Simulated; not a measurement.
**SiC: density, localisation and related maps**

Input

```
crystal:
  lattice:
    - [3.1557016854, 0.0, 0.0]
    - [-1.5778508427, 2.7329178263, 0.0]
    - [0.0, 0.0, 15.4675265161]
  atoms:
    - { symbol: Si, position: [0.6666666667, 0.3333333333, 0.4583] }
    - { symbol: Si, position: [0.3333333333, 0.6666666667, 0.9583] }
    - { symbol: Si, position: [0.6666666667, 0.3333333333, 0.7917] }
    - { symbol: Si, position: [0.3333333333, 0.6666666667, 0.2917] }
    - { symbol: Si, position: [0.0, 0.0, 0.625] }
    - { symbol: Si, position: [0.0, 0.0, 0.125] }
    - { symbol: C, position: [0.6666666667, 0.3333333333, 0.3333] }
    - { symbol: C, position: [0.3333333333, 0.6666666667, 0.8333] }
    - { symbol: C, position: [0.6666666667, 0.3333333333, 0.6667] }
    - { symbol: C, position: [0.3333333333, 0.6666666667, 0.1667] }
    - { symbol: C, position: [0.0, 0.0, 0.5] }
    - { symbol: C, position: [0.0, 0.0, 0.0] }
hamiltonian:
  xc: pbe
  pseudopotentials: { kind: paw, core: small }
kpoints:
  mp_grid: { grid: [10, 10, 2] }
scf:
  occupations: { method: fermi_dirac, width: 0.05 }
output:
  forces: true
  stress: true
  eigenvalues: true
  write_density: true
  write_potential: true
  elf: true
  volumetric_format: npy
```

Command:

```sh
dft run input.yaml --threads 2 --pin off --max-ram 5120MiB --backend cpu --events-out ev --progress --plain --runs-dir out
```

Below, planes, directions and counts refer to the conventional cell (a = 3.16 Å, b = 3.16 Å, c = 15.47 Å, α = 90.00°, β = 90.00°, γ = 120.00°).

Space group P6₃mc; computed pressure about −11 GPa in this cell.

These are results of Kohn-Sham DFT of a periodic cell, PBE, built-in PAW small core, not measurements.

Core electrons are frozen (PAW), and the valence fields are smoothed inside the atomic spheres.

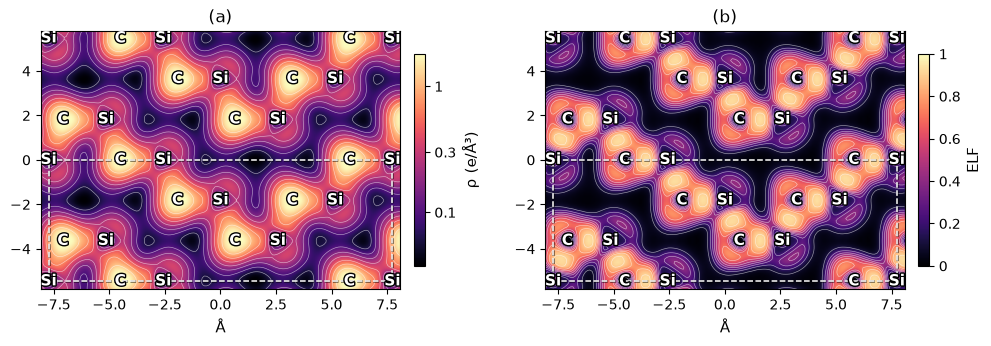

Figure 1. (a) valence pseudo-density; (b) ELF on the (110) plane of the conventional cell.

> What do the fields say about this system?

Atoms in the plane: Si and C. Si–C (1.93 Å): the density is about 0.83 e/Å³ at the midpoint; the ELF peaks at about 0.95 between the atoms: a shared electron pair. Between the atoms the lowest density in this plane is 0.04 e/Å³.

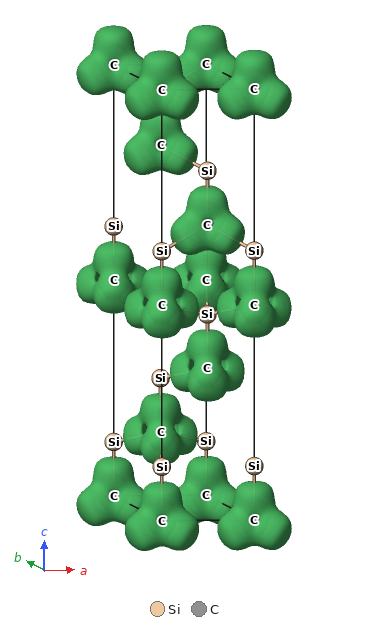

Figure 2. Isosurface of the electron localisation function at 0.7 (green), seen at an oblique angle. Core shells and regions of very low density are left out. Sticks mark near contacts.

> Where are the electrons localised?

The surface consists of six regions on C in which the atom's valence shell and bonds are merged, counted in one cell of 12 atoms. Regions shared between cells count once.

> Does the calculation make it a metal, or give it a gap?

It is gapped, with a Kohn–Sham gap of 2.0 eV on the k-point mesh (the band edges may lie off the mesh, which would make the gap smaller).

The PBE single point behind this (12 atoms in its input) needed 7.8 s on 2 threads of Arm Neoverse V1, with a peak memory of 0.4 GiB. The host was shared, and the program was a development build.
